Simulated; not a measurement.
# AlN (F-43m):Al_i (6-fold void), thermodynamic levels from a 54-atom cell, part 2 of 2

Wanted: the transition levels of a self-interstitial in AlN (F-43m), from a cell of 54 host atoms with 1 Al put in.

Place-levels on r2SCAN runs: charge-transition levels and formation energies with image-charge correction and potential alignment at the atomic sites; PAW set soft_1.

So far. Step 3 (Levels against the band edges, r2SCAN): Under r2SCAN the gap is 3.92 eV, (+3/+2) 3.06, (+2/+1) 3.65, (+1/0) 4.21 (outside the gap) eV.

## (4) Effect of the sampling

The relaxations' own energies give the levels at their sampling, for comparison.

Input file levels.relax_mesh.yaml:

```yaml
host:
  run: host.relax.run
states: [q0_M1.relax.run, qp1.relax.run, qp2_M1.relax.run, qp3.relax.run, qp1_M2.relax.run]
chemical_potentials:
  Al:
    energy: -540.418346
    dataset: <sha256 of the dataset>
```

Run with:

```bash
$ dft place-levels levels.relax_mesh.yaml -- --threads 4 --pin off --max-ram 7536MiB
```

Numbers of over 12 decimals in the logs are rounded to 6 here.

Output:

```text
(+3/+2) 3.091 eV above the valence edge, 0.779 eV under the conduction edge
(+2/+1) 3.693 eV above the valence edge, 0.178 eV under the conduction edge
(+1/0) 4.075 eV above the valence edge, in the conduction band
formation energy of charge +3: -0.946 eV with the Fermi level at the valence edge
formation energy of charge +2: +2.145 eV with the Fermi level at the valence edge
formation energy of charge +1: +5.838 eV with the Fermi level at the valence edge
formation energy of charge 0: +9.913 eV with the Fermi level at the valence edge
  edges by r2scan, gap 3.870 eV; the host is sampled to repeats of 9.27 Å
[... the lines on each state left out ...]
```

Wall time 0.17 s (4 threads of Arm Neoverse V1, shared host).

Levels between neighbouring charges, in eV above the valence top:

```csv
,gap (eV),(+3/+2),(+2/+1),(+1/0)
"one point at (¼, ¼, ¼)",3.87,3.09,3.69,4.07
a 2×2×2 shifted mesh,3.92,3.06,3.65,4.21
```

Going from one point at (¼, ¼, ¼) to a 2×2×2 shifted mesh moves the levels that carry no band-filling term by up to 0.13 eV and formation energies against the elements by up to 0.22 eV.

## (5) place-levels, PBEsol

PBEsol on the same structure is run to see how far the result rests on the functional, though not on the errors that semilocal functionals share.

Input file qp1.pbesol/input.yaml:

```yaml
crystal:
  checkpoint: "../qp1.relax.run"
  host: checkpoint
total_charge: 1
basis:
  ecutwfc: 420
  xc_grid: 2
hamiltonian:
  xc: pbesol
  pseudopotentials: { kind: paw, paw: { folder: soft_1 }, xc_functional: pbe }
kpoints:
  mp_grid: { grid: [2, 2, 2], shift: [0.5, 0.5, 0.5] }
scf:
  occupations: { method: fermi_dirac, width: 0.01 }
  max_iter: 100
output:
  forces: true
  eigenvalues: true
  charged_corrections:
    epsilon: 4.64
    static_epsilon: 8.51
    defect_position: [0.875, 0.208333, 0.208333]
checkpoint:
  write: "../qp1.pbesol.run"
  compress: false
  write_wavefunctions: false
  write_every: 100000
```

The job ended after 21 s (4 threads; peak memory 1.9 GiB; 82 s of CPU time).

Input file levels.pbesol.yaml:

```yaml
host:
  run: host.pbesol.run
  levels_from: { run: edges.pbesol.run }
states: [q0_M1.pbesol.run, qp1.pbesol.run, qp2_M1.pbesol.run, qp3.pbesol.run, qp1_M2.pbesol.run]
geometry_from:
  q0_M1.pbesol.run: q0_M1.relax.run
  qp1.pbesol.run: qp1.relax.run
  qp2_M1.pbesol.run: qp2_M1.relax.run
  qp3.pbesol.run: qp3.relax.run
  qp1_M2.pbesol.run: qp1_M2.relax.run
  host.pbesol.run: host.relax.run
chemical_potentials:
  Al:
    energy: -524.554572
    dataset: <sha256 of the dataset>
```

Run with:

```bash
$ dft place-levels levels.pbesol.yaml -- --threads 4 --pin off --max-ram 7536MiB
```

Output:

```text
(+3/+2) 2.566 eV above the valence edge, 0.613 eV under the conduction edge
(+2/+1) 3.134 eV above the valence edge, 0.046 eV under the conduction edge
(+1/0) 3.859 eV above the valence edge, in the conduction band
formation energy of charge +3: -0.568 eV with the Fermi level at the valence edge
formation energy of charge +2: +1.999 eV with the Fermi level at the valence edge
formation energy of charge +1: +5.132 eV with the Fermi level at the valence edge
formation energy of charge 0: +8.992 eV with the Fermi level at the valence edge
  edges by pbesol of host.levels_from (edges.pbesol.run), its mesh sampled to repeats of 33.99 Å (the valence edge +0.058 eV and the conduction edge -0.411 eV from those of the host's own run), gap 3.179 eV; the host is sampled to repeats of 18.54 Å
[... the lines on each state left out ...]
```

The job ended after 0.37 s (4 threads).

Under PBEsol the gap is 3.18 eV, (+3/+2) 2.57, (+2/+1) 3.13, (+1/0) 3.86 (outside the gap) eV.

## (6) Cost and result

Levels between neighbouring charges, in eV above each run's own valence top:

|  | gap (eV) | (+3/+2) | (+2/+1) | (+1/0) | CPU time a state at this stage (restarts are quicker than cold starts) |
| --- | --- | --- | --- | --- | --- |
| r2SCAN, 2×2×2 shifted mesh | 3.92 | 3.06 | 3.65 | 4.21 | 6.2 min |
| PBEsol on r2SCAN structures, 2×2×2 shifted mesh | 3.18 | 2.57 | 3.13 | 3.86 | 3 min |

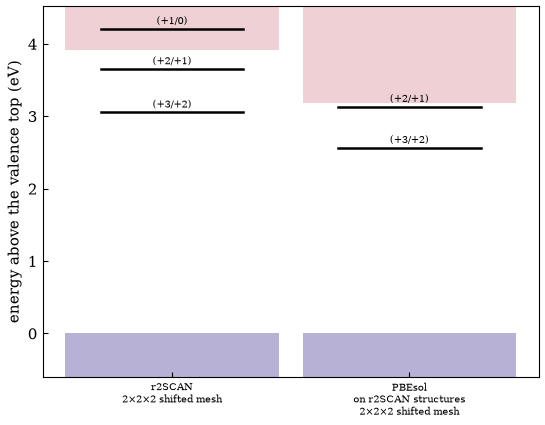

Levels between stable charges at each rung, each against its own band edges (shaded).

## (7) Outcome

- gap of the host: 3.92 eV (r2SCAN)
- level (plus 3/plus 2): 3.06 eV above the valence top
- level (plus 2/plus 1): 3.65 eV above the valence top
- level (plus 1/0): 4.21 eV above the valence top, past the conduction bottom
- lowest of the charges placed, just above the valence top (0.02 eV): +3
- lowest of the charges placed, just below the conduction bottom (0.02 eV): +1
- lowest formation energy at mid-gap of the charges run, elemental references: 4.78 eV
- standing of these levels: doubtful, see below

Of the charges placed (0, +1, +2 and +3), the lowest changes at 3.06 eV (+3/+2) and 3.65 eV (+2/+1) above the valence top, in a gap of 3.92 eV. A neutral run at a charged structure lies 0.20 eV below the neutral state placed. Unless it holds a band carrier, charge 0 isn't at its lowest here, and with that energy the steps would read (+1/0) 4.01 eV, which can change which charges are lowest. (+3/+2) and (+2/+1) lie nearer to a band edge than the share of the finite-size correction in them (1.61 and 1.14 eV), and that correction holds for a localised charge alone. Charges above +3 and below 0 were not placed, so these runs say nothing of levels that involve them. States placed: +3 at 0 μB; +2 at 1 μB; +1 at 0 μB and 2 μB; 0 at 1 μB. Other spin states or structures, where not listed, weren't placed. Corrections reach 3.3 eV, so the cell is small for these charges and their levels are rough. At charge +1, +2 and +3 the atom put in ends up to 0.9 Å from its starting place, so the name tells the start alone and the levels can join different sites. Going from one point at (¼, ¼, ¼) to a 2×2×2 shifted mesh moves the levels that carry no band-filling term by up to 0.13 eV and formation energies against the elements by up to 0.22 eV. The program doubts the alignment of potentials for at least one state, a sign that the cell is small. What this leaves open: r2SCAN makes the gap too small and tends to spread out bound carriers; where a gas molecule sets a chemical potential or the host's formation energy, its binding is uncorrected; force components of up to 0.51 eV/Å remain in a run at the final settings.

[Logs are printed without paths, hosts, clocks, repeated set-up lines and the standing remarks that a program may print on its own settings, such as how far it seeks lower states.]

[Hosts, paths, dates, database ids (printed as entryN), source tags and the programs' standing remarks are cut or masked in the printed files.]

[Where a table of states has a column of steps, it counts the stored structures, which are thinned; the runs took as many ionic steps or more.]

[A defect's name tells the site on which it was built; relaxed atoms can leave that site.]

[For some hosts the program warned that the k-mesh of the response run may be too coarse for force constants and the static dielectric constant; such warnings are not shown here.]
